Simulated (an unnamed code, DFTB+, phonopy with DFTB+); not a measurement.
# ZnCdS2 (P-4m2): cheap methods against DFT phonons, part 2 of 4

Wanted: phonons of ZnCdS2 (P-4m2) from tight binding beside DFT, with their cost.

unnamed code; DFT LDA, scalar-relativistic, plane waves, PAW (first level; the others are named where they enter).

So far. Step 2 (A first look): A gap of 1.2 eV opens on this mesh, so the crystal is taken as an insulator; the start stands at -3.9 GPa. Step 4 (Tight relaxation): The pressure is down to 0.002 GPa, small enough for phonons.

### 5. Reference phonons by linear response

Linear response needs no supercell and no finite shift, so it serves as the reference. The response to a field is asked too, for the Born charges and infrared strengths. Its interpolated bands hold the LO-TO term, so only solved modes are compared with the displaced cells.

input.yaml reads:

```yaml
crystal:
  lattice:
    - [3.8828895694, 0.0, 0.0]
    - [0.0, 3.8828895694, 0.0]
    - [0.0, 0.0, 5.5896413569]
  atoms:
    - { symbol: Zn, position: [0.0, 0.0, 0.5] }
    - { symbol: Cd, position: [0.5, 0.5, 0.0] }
    - { symbol: S, position: [0.5, 0.0, 0.2755623066] }
    - { symbol: S, position: [0.0, 0.5, 0.7244376934] }
kpoints:
  mp_grid: { grid: [9, 9, 4] }
hamiltonian:
  xc: lda
scf:
  occupations: { method: fixed }
output:
  eigenvalues: true
phonons:
  method: dfpt
  dielectric: true
  rigid_motions: translations
  qmesh: [3, 3, 2]
  temperatures: { t_max: 1000, t_step: 50 }
  qpath:
    path:
      - [[0.0, 0.0, 0.0], [0.0, 0.5, 0.0], [0.5, 0.5, 0.0], [0.0, 0.0, 0.0], [0.0, 0.0, 0.5], [0.0, 0.5, 0.5], [0.5, 0.5, 0.5], [0.0, 0.0, 0.5]]
      - [[0.0, 0.5, 0.0], [0.0, 0.5, 0.5]]
      - [[0.5, 0.5, 0.0], [0.5, 0.5, 0.5]]
    npoints: 12
```

The run is started by

```sh
$ dft run input.yaml --threads 2 --pin off --max-ram 5120MiB --backend cpu --events-out ev --progress --plain --runs-dir out
```

Numbers of over 12 decimals in the logs are rounded to 6 here.

Log:

```text
Warning: phonons: the dynamical matrix that this run interpolates holds no multipole term above the dipole-dipole one, and a site of this crystal is no centre of inversion, so its interpolated transverse optical and acoustic branches and sound speeds can stay off near Gamma, and the density of states and the thermodynamics with them. What a run solves at a wave vector of phonons.qpoints, Gamma apart, where the deck admits one, is free of this, and under fd what a larger phonons.supercell samples
[...]
Crystal: 4 atoms, lattice volume = 84.274 Å³
Basis set: ecut = 420 eV, 1675 PW (Γ), exchange–correlation on 54×54×80 points (8 copies of the dense FFT grid, shifted against one another)
Bands: 27, of which v1, the nominal top of the filled ones, is band 22 counted from 1 (21 counted from 0)
Symmetry: 8 space group operations
k-points: 163 of 324 (irreducible under 1 space group operation, time reversal used)
[...]
SCF iter   1: F=—  HF=-13106.037036 eV  |F-HF|=—  |Δ(HF+E_count)|=         —  Δρ=7.94e-3  dr2=4.98e-2  ethr=1.77e-3  ⟨swp⟩=4.9  Hψ=15972  notcnv=0  defer=483
[...]
SCF iter  10: F=-13106.021104 eV  HF=-13106.021104 eV  |F-HF|=3.64e-12  |Δ(HF+E_count)|=  4.18e-11  Δρ=1.42e-7  dr2=2.09e-11  ethr=1.00e-12  ⟨swp⟩=11.0  Hψ=25720  notcnv=0
SCF 1 converged in 10 iterations: F = -13106.021104 eV  dr2 = 2.09e-11
[...]
NSCF: frozen V_eff on 6 k-points
DFPT response loops at Γ: preconditioner auto → Resta (q_TF=auto, 2.448 Å⁻¹)  ε∞=6.7 (no band partly filled); β = 1.00, the filter's whole step (`scf.mixing.beta` (0.50) is not read by the response loops at its default; to damp them type it under 1.00, their step now; it binds the ground state too); Broyden in place of MSR1
── the response to a field inside a basis, on 14×14×6 k-points: an SCF that follows is theirs, and a resumed run solves both again ──
Bands: 23, of which v1, the nominal top of the filled ones, is band 22 counted from 1 (21 counted from 0)
k-points: 84
[...]
Eigensolver: Dense (84 Hₖ)
SCF iter   1: F=—  HF=-13106.012583 eV  |F-HF|=—  |Δ(HF+E_count)|=         —  Δρ=1.94e-4  dr2=6.35e-6  ethr=1.00e-1
[...]
SCF iter   4: F=-13106.012584 eV  HF=-13106.012584 eV  |F-HF|=8.91e-9  |Δ(HF+E_count)|=   7.54e-7  Δρ=6.17e-6  dr2=2.24e-8  ethr=1.54e-9
SCF 1 converged in 4 iterations: F = -13106.012584 eV  dr2 = 2.24e-8
[...]
WARN: field response: ε∞ stands inside a basis, on 14×14×6 points; the force constants stand on the 9×9×4 k-mesh, whose period is 9.35 times the interband length at k = (0.0000, 0.0000, 0.0000), direct gap 1.356 eV, under 14: take them and everything formed from them as unconverged, and compare with a denser kpoints.mp_grid
[...]
DFPT response loops at q = (0, 0, -0.5) (fractional): preconditioner auto → Resta (q_TF=auto, 2.448 Å⁻¹)  ε∞=6.7 (no band partly filled); β = 1.00, the filter's whole step (`scf.mixing.beta` (0.50) is not read by the response loops at its default; to damp them type it under 1.00, their step now; it binds the ground state too); Broyden in place of MSR1
[...]
SCF converged after 10 iterations
Free energy (F): -13106.021104 eV
[...]
Internal energy: -13106.021104 eV  (E = F + TS)
E sigma→0 (E₀):  -13106.021104 eV
Fermi energy:    6.952329 eV
[...]
--- Band table (eV; the first three rows and the last of 163) ---
  k-point 0: bands = [... 18 lower, 4.6290, 6.7580, 6.9523, 6.9523, 8.3085, 10.2366, 10.9652, 13.2168, ... 1 higher]
  k-point 1: bands = [... 18 lower, 4.8927, 5.7002, 6.5628, 6.5628, 9.4901, 10.4396, 11.0942, 12.5680, ... 1 higher]
  k-point 2: bands = [... 18 lower, 5.3651, 5.3651, 5.9774, 5.9774, 10.6931, 10.7653, 11.3621, 11.5210, ... 1 higher]
  k-point 162: bands = [... 18 lower, 4.8469, 5.3196, 5.5867, 6.0019, 10.6176, 11.0654, 12.5038, 13.1633, ... 1 higher]
--- Phonons (Γ-DFPT): 7 representative perturbations + reference, on 163 of 324 k-points (Σ response iterations 23) ---
  k mesh reduced under 1 symmetry operation, with k and −k counted as one. Each operation leaves every solved perturbation unchanged. A smaller set is not considered because the run solves the response to a homogeneous field
  ASR residual: 6.699e-5 → 0.000e0 eV/Å²; symmetrization residual: 3.709e-5 eV/Å²
  ASR residual per site (eV/Å²): 3.45e-5 6.70e-5 1.50e-5 1.50e-5
  Γ frequencies (cm⁻¹): 0.00 0.00 0.00 69.93 69.93 184.40 259.75 259.75 271.93 303.62 303.62 316.38
  ε∞ (high-frequency dielectric tensor):
        6.388902     0.000000     0.000000
        0.000000     6.388902     0.000000
        0.000000     0.000000     6.461301
  ε⁰ (static dielectric tensor: ions relaxed, cell fixed):
        9.475248     0.000000     0.000000
        0.000000     9.475248    -0.000000
        0.000000    -0.000000     9.246094
  ε⁰ − ε∞ (ionic part):
        3.086347     0.000000     0.000000
        0.000000     3.086347    -0.000000
        0.000000    -0.000000     2.784793
  softest optical mode at Γ: 69.93 cm⁻¹; the repairs (sum rule, projections) moved no ω² at Γ by more than (1.98 cm⁻¹)²
  Born effective charges Z* (e; rows j = field, columns β = displacement):
    site 0:
         2.05842    0.00000    0.00000
         0.00000    2.05842    0.00000
        -0.00000    0.00000    1.81062
    site 1:
         2.00019    0.00000    0.00000
         0.00000    2.00019    0.00000
         0.00000    0.00000    2.22583
    site 2:
        -2.12743    0.00000   -0.00000
         0.00000   -1.93117    0.00000
        -0.00000    0.00000   -2.01822
    site 3:
        -1.93117    0.00000    0.00000
         0.00000   -2.12743    0.00000
         0.00000    0.00000   -2.01822
  Z* charge neutrality: 1.083e-3 e pre-enforcement
  solved inside a basis spanned on kpoints, on 14×14×6 k-points transformed towards the longest dipole: ε∞ is read to err by 2.8e-2, Z* by 2.4e-2 e (field_mesh: kpoints solves on kpoints); Z* is corrected for what the basis lacks
  optical modes at Γ without the LO–TO term, one row a degenerate level:
      ω (cm⁻¹)  modes    IR ((D/Å)²/amu)
         69.93      2             0.0276
        184.40      1             0.0857
        259.75      2            14.9542
        271.93      1             7.9502
        303.62      2             1.5320
        316.38      1             0.0000
  optical modes at Γ + LO–TO along q̂ = [1.0000, 0.0000, 0.0000]:
      ω (cm⁻¹)  modes    IR ((D/Å)²/amu)
         69.93      1             0.0138
         70.19      1             0.0061
        184.40      1             0.0857
        259.75      1             7.4771
        271.93      1             7.9502
        294.33      1             1.4092
        303.62      1             0.7660
        316.38      1             0.0000
        325.11      1             6.8417
  optical modes at Γ + LO–TO along q̂ = [0.0000, 1.0000, 0.0000]:
      ω (cm⁻¹)  modes    IR ((D/Å)²/amu)
         69.93      1             0.0138
         70.19      1             0.0061
        184.40      1             0.0857
        259.75      1             7.4771
        271.93      1             7.9502
        294.33      1             1.4092
        303.62      1             0.7660
        316.38      1             0.0000
        325.11      1             6.8417
  optical modes at Γ + LO–TO along q̂ = [0.0000, 0.0000, 1.0000]:
      ω (cm⁻¹)  modes    IR ((D/Å)²/amu)
         69.93      2             0.0276
        184.91      1             0.0269
        259.75      2            14.9542
        303.62      2             1.5320
        316.38      1             0.0000
        324.40      1             8.0090
--- Phonons (arbitrary-q DFPT): 6 irreducible q on the 3×3×2 mesh ---
  q = [0.0000, 0.0000, 0.0000] (star 1, of the zone-centre solve; hermiticity 5.46e-6, symmetrization 1.70e-6): -0.00 -0.00 0.00 69.93 69.93 184.40 259.75 259.75 271.93 303.62 303.62 316.38
  q = [0.0000, 0.0000, -0.5000] (star 1, 7 solved perturbations in 465 linear systems a pass and spin channel, the states on 75 of 324 k-point pairs; hermiticity 4.03e-6, symmetrization 2.29e-13): 50.94 50.94 70.59 70.59 114.35 139.70 273.04 273.04 294.09 294.09 320.91 323.63
  q = [0.0000, 0.3333, 0.0000] (star 4, 12 solved perturbations on 135 of 324 k-point pairs; hermiticity 2.22e-6, symmetrization 6.52e-11): 44.01 68.22 70.37 88.45 128.00 168.12 267.59 285.89 294.73 302.86 319.90 327.30
[...]
sum rule: each row above includes the acoustic sum rule's correction from the zone centre's row sums; it moved no ω² by more than (0.40 cm⁻¹)²
  mesh force constants: q→R imaginary residual 1.24e-16; ASR residual 6.699e-5 → 0.000e0 eV/Å²; symmetrization residual 7.105e-15 eV/Å²
  interpolated dispersion: 112 rows × 12 modes
  density of states and harmonic sums: on the 18×18×12 q-mesh, interpolated from the force constants of a 3×3×2 supercell (with the dipole–dipole term)
  largest difference from the sums on the solved wave vectors: F 4.31e-2 eV, S 5.74e-5 and C_V 1.43e-5 eV/K
  zero-point energy: 0.148127 eV/cell   skipped modes (ω ≤ 0): 3   left out of the sums: 6.43e-5 of the cell's modes: C_V's classical limit lies that fraction below 3 k_B per atom; for a crystal, a wire or a layer, F and S can be off by more, and a phonons.interpolated_qmesh denser along its periods is the remedy for the sampling
```

It took 5.5 min on 2 threads of AMD EPYC 9R45, shared host; peak memory 1.8 GiB.

Worked out from the results:

```
sum-rule residual before enforcement                         : 6.70e-5 eV/Å²
miss of the charge sum rule                                  : 0.001083 e
estimated error of the dielectric tensor                     : 0.02785
estimated error of the Born charges                          : 0.02350 e
lowest frequency on the path                                 : -1.946 cm⁻¹
share of modes beyond 3i cm⁻¹ on the dense interpolated mesh : 0
mean frequency                                               : 199.1 cm⁻¹
Debye temperature (second moment)                            : 420 K
logarithmic mean frequency                                   : 162.2 cm⁻¹
highest optical zone-centre mode (no LO-TO term)             : 316.4 cm⁻¹
lowest optical zone-centre mode                              : 69.93 cm⁻¹
mean high-frequency dielectric constant                      : 6.413
largest Born charge in size (third of the trace)             : 2.075 e
mean static dielectric constant                              : 9.399
```

Frequencies (cm⁻¹) at each irreducible wavevector; negative means imaginary. Frequencies by wavevector:

```tsv
q (fractions)	star	mode 1	mode 2	mode 3	mode 4	mode 10	mode 11	mode 12
0 0 0	1	0	0	0	69.93	303.6	303.6	316.4
0 0 -0.5	1	50.94	50.94	70.59	70.59	294.1	320.9	323.6
0 0.3333 0	4	44.01	68.22	70.37	88.45	302.9	319.9	327.3
0 0.3333 -0.5	4	47.2	56.06	65.65	65.73	290.7	320.8	327.8
0.3333 0.3333 0	4	60.98	65.91	75.61	99.54	310.1	314.2	323
0.3333 0.3333 -0.5	4	65.09	67.88	84.72	103.8	305.5	323.1	325.8
```

No LO-TO term; unit eigenvectors of the mass-weighted matrix. Modes at Γ, with each element's share of the kinetic energy:

```tsv
mode	frequency (cm⁻¹)	Zn %	Cd %	S %
1	0.0	27	46	27
2	0.0	27	46	27
3	0.0	27	46	27
4	69.9	45	38	17
5	69.9	45	38	17
6	184.4	52	45	3
7	259.8	12	13	75
8	259.8	12	13	75
9	271.9	21	8	71
10	303.6	15	3	82
11	303.6	15	3	82
12	316.4	0	0	100
```

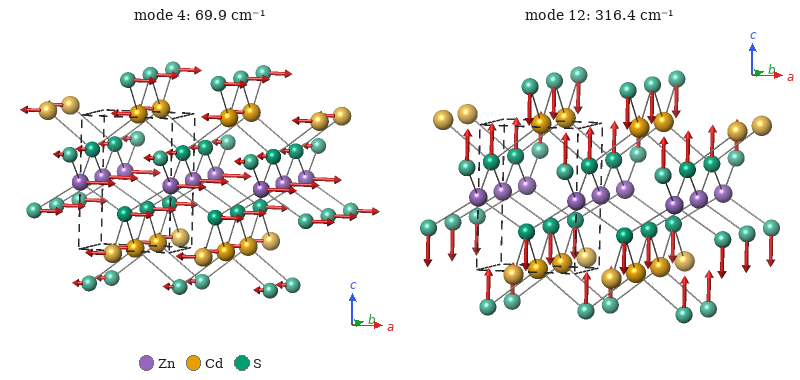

Displacement patterns of modes 4 and 12 at Γ; arrows are exaggerated. 2×2×1 cells are drawn. Some periodic images of atoms are drawn too.

Transverse modes. Infrared lines, with heights relative to the strongest:

```tsv
position (cm⁻¹)	label	IR intensity ((D/Å)²/amu), degenerate modes summed, relative
70	E	0.2
184	B2	0.6
260	E	100
272	B2	53
304	E	10
316	A1	0.0
```

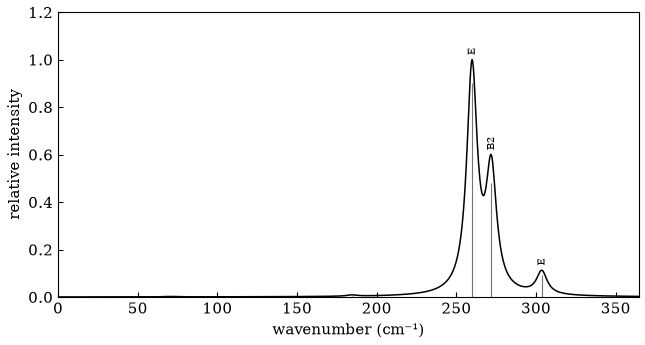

The infrared spectrum, broadened with Lorentzians of width 8 cm⁻¹; bars mark the lines.

The lowest mode on the 3×3×2 mesh, acoustic ones at Γ apart, lies at 44 cm⁻¹.

### 6. Atoms to rest in the given cell, DFTB+ GFN1-xTB

The cell is kept, and the atoms are brought to rest at this level, so that the force constants belong to its own geometry. Extended tight binding keeps a minimal basis and fitted matrix elements, to save cost against DFT; its parameters were fitted to molecules.

This step: GFN1-xTB tight binding, periodic (DFTB+ 25.1).

relax.py reads:

```python
import os
import numpy as np
from ase.io import read, write
from ase.units import Rydberg
from ase.calculators.dftb import Dftb
from ase.constraints import FixSymmetry
from ase.optimize import BFGS

def calculator(label):
    return Dftb(label=label, directory=label, kpts={'size': (8, 8, 4), 'gamma': True}, Hamiltonian_='xTB', Hamiltonian_Method='GFN1-xTB', Hamiltonian_SCCTolerance=1e-8, Hamiltonian_MaxSCCIterations=200, Hamiltonian_Filling='Fermi { Temperature [K] = 300 }', Hamiltonian_Mixer='Broyden { MixingParameter = 0.1 }')

atoms = read('POSCAR')
atoms.set_constraint(FixSymmetry(atoms))
atoms.calc = calculator('relax')
opt = BFGS(atoms, trajectory='relax.traj')
if not opt.run(fmax=0.002, steps=60):
    raise RuntimeError('relaxation not converged')
print('cell', atoms.cell.cellpar().round(4), 'volume per atom', round(atoms.get_volume() / len(atoms), 4))
atoms.set_constraint()
if not os.environ.get('OMPI_COMM_WORLD_RANK', '0').strip('0'):
    write('POSCAR_relaxed', atoms, format='vasp', direct=True, parallel=False)
```

POSCAR reads:

```
Zn Cd S 
 1.0000000000000000
     3.8828895693904655    0.0000000000000000    0.0000000000000000
     0.0000000000000000    3.8828895693904655    0.0000000000000000
     0.0000000000000000    0.0000000000000000    5.5896413569025798
 Zn  Cd  S  
   1   1   2
Direct
  0.0000000000000000  0.0000000000000000  0.5000000000000000
  0.4999999999999999  0.4999999999999999  0.0000000000000000
  0.4999999999999999  0.0000000000000000  0.2755623065682073
 -0.0000000000000000  0.4999999999999999  0.7244376934317924
```

The run is started by

```sh
$ OMP_NUM_THREADS=2 python relax.py
```

Log:

```text
[clock times left out]
Step          Energy          fmax
BFGS:    0     -250.735094        0.218653
BFGS:    1     -250.736369        0.189986
BFGS:    2     -250.740286        0.000690
cell [ 3.8829  3.8829  5.5896 90.     90.     90.    ] volume per atom 21.0685
```

The steps of the relaxation:

```tsv
step	energy less that of the first step (eV)	largest force (eV/Å)
1	0.0000	0.2187
2	-0.0013	0.1900
3	-0.0052	0.0007
```

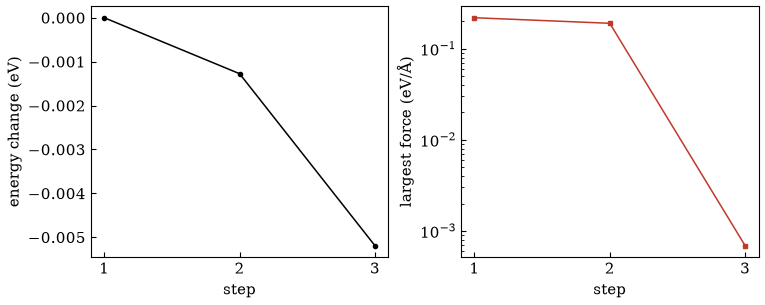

Energy and largest force along the relaxation.

The atoms that moved most (Å):

```tsv
atom	dx	dy	dz	length
S4	0.000	0.000	0.024	0.024
S3	0.000	0.000	-0.024	0.024
```

Final coordinates:

```xyz
4
Lattice="3.8829 0.0000 0.0000 0.0000 3.8829 0.0000 0.0000 0.0000 5.5896" Properties=species:S:1:pos:R:3 pbc="T T T"
Zn    0.0000    0.0000    2.7948
Cd    1.9414    1.9414    0.0000
S     1.9414    0.0000    1.5165
S     0.0000    1.9414    4.0732
```

The free energy falls by 1.3 meV an atom, and the optimiser's largest gradient ends at 6.9e-4 eV/Å.

### 7. Forces on displaced supercells, DFTB+ GFN1-xTB

Moving one atom of a 3×3×2 supercell by 0.01 Å and reading all forces gives a row of force constants; symmetry keeps the number of cells small.

forces.py reads:

```python
import os
import numpy as np
from ase.io import read, write
from ase.units import Rydberg
from ase.calculators.dftb import Dftb
from glob import glob

def calculator(label):
    return Dftb(label=label, directory=label, kpts={'size': (3, 3, 2), 'gamma': True}, Hamiltonian_='xTB', Hamiltonian_Method='GFN1-xTB', Hamiltonian_SCCTolerance=1e-8, Hamiltonian_MaxSCCIterations=200, Hamiltonian_Filling='Fermi { Temperature [K] = 300 }', Hamiltonian_Mixer='Broyden { MixingParameter = 0.1 }')

forces = []
for name in sorted(glob('POSCAR-*')):
    atoms = read(name, format='vasp')
    atoms.calc = calculator(name.replace('POSCAR', 'disp'))
    forces.append(atoms.get_forces())
    print(name, 'energy', round(atoms.get_potential_energy(), 6), 'eV  largest force', round(float(abs(forces[-1]).max()), 5), 'eV/A', flush=True)
np.save('forces.npy', np.array(forces))
```

POSCAR reads:

```
Zn Cd S 
 1.0000000000000000
     3.8828895999999999    0.0000000000000000    0.0000000000000000
     0.0000000000000000    3.8828895999999999    0.0000000000000000
     0.0000000000000000    0.0000000000000000    5.5896413999999988
 Zn  Cd  S  
   1   1   2
Direct
  0.0000000000000000  0.0000000000000000  0.4999999999999999
  0.5000000000000000  0.5000000000000000  0.0000000000000000
  0.5000000000000000  0.0000000000000000  0.2713000000000000
  0.0000000000000000  0.5000000000000000  0.7287000000000000
```

displace.py reads:

```python
import phonopy
from phonopy.interface.calculator import read_crystal_structure, write_supercells_with_displacements
cell, info = read_crystal_structure('POSCAR', interface_mode='vasp')
ph = phonopy.Phonopy(cell, supercell_matrix=[3, 3, 2], primitive_matrix='P')
ph.generate_displacements(distance=0.01)
write_supercells_with_displacements('vasp', ph.supercell, ph.supercells_with_displacements)
ph.save('phonopy_disp.yaml')
print(len(ph.supercells_with_displacements), 'displaced supercells of', len(ph.supercell), 'atoms')
```

The run is started by

```sh
$ python displace.py
$ OMP_NUM_THREADS=2 python forces.py
```

Log:

```text
POSCAR-001 energy -4513.334077 eV  largest force 0.04308 eV/A
POSCAR-002 energy -4513.334069 eV  largest force 0.04527 eV/A
POSCAR-003 energy -4513.334052 eV  largest force 0.04681 eV/A
POSCAR-004 energy -4513.334043 eV  largest force 0.048 eV/A
POSCAR-005 energy -4513.334008 eV  largest force 0.04248 eV/A
POSCAR-006 energy -4513.334 eV  largest force 0.04234 eV/A
```

The largest force components lie between 0.042 and 0.048 eV/Å.

(Part 2 of 4 ends here.)

[Host names and launcher messages were left out of these logs when they were recorded.]

[Logs are printed without paths, hosts, clocks, repeated set-up lines and the standing remarks that a program may print on its own settings, such as how far it seeks lower states.]

[Hosts, paths, dates, database ids (printed as entryN), source tags and the programs' standing remarks are cut or masked in the printed files.]
